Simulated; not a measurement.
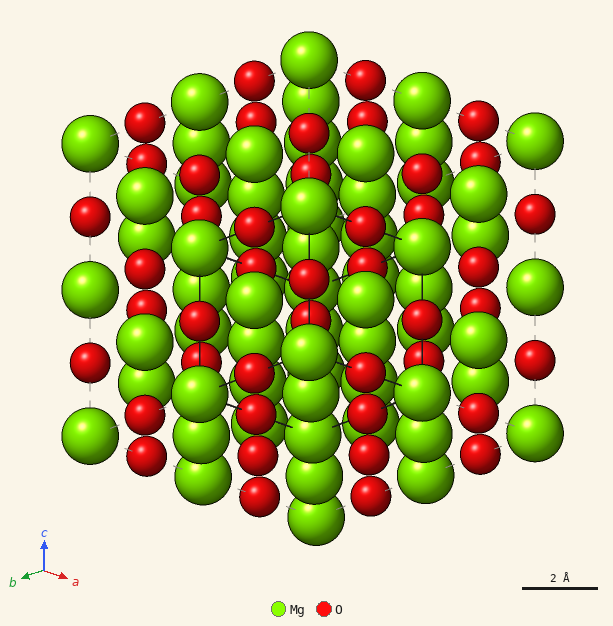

The structure above is drawn in spheres-only style and viewed from a general direction. Solid lines give the conventional unit cell, repeated here 2×2×2 times.

MgO, space group Fm-3m (No. 225), a = 4.22 Å, b = 4.22 Å, c = 4.22 Å, α = 90.00°, β = 90.00°, γ = 90.00°.

Level of theory and settings: DFT PBE, scalar-relativistic, plane waves, PAW, a basis cut at 420 eV, k-points about 0.26 Å⁻¹ apart, no spin polarisation.

What does the calculation say: metal or gapped?

Answer. An insulator at this level, with a gap of 4.70 eV on the k-mesh (the true edges may lie between mesh points, so the gap can be somewhat smaller).

Starting structure: a measured structure from the Crystallography Open Database. It was relaxed with DFT PBE, scalar-relativistic, plane waves, PAW under a constraint or pressure on the cell, so some stress remains.

Timing: the PBE cell relaxation behind this (2 atoms in its input) took 6.3 s of wall time on one thread of Arm Neoverse V1, with a peak memory of 0.26 GiB. The host was shared with other jobs. The program was a development build.
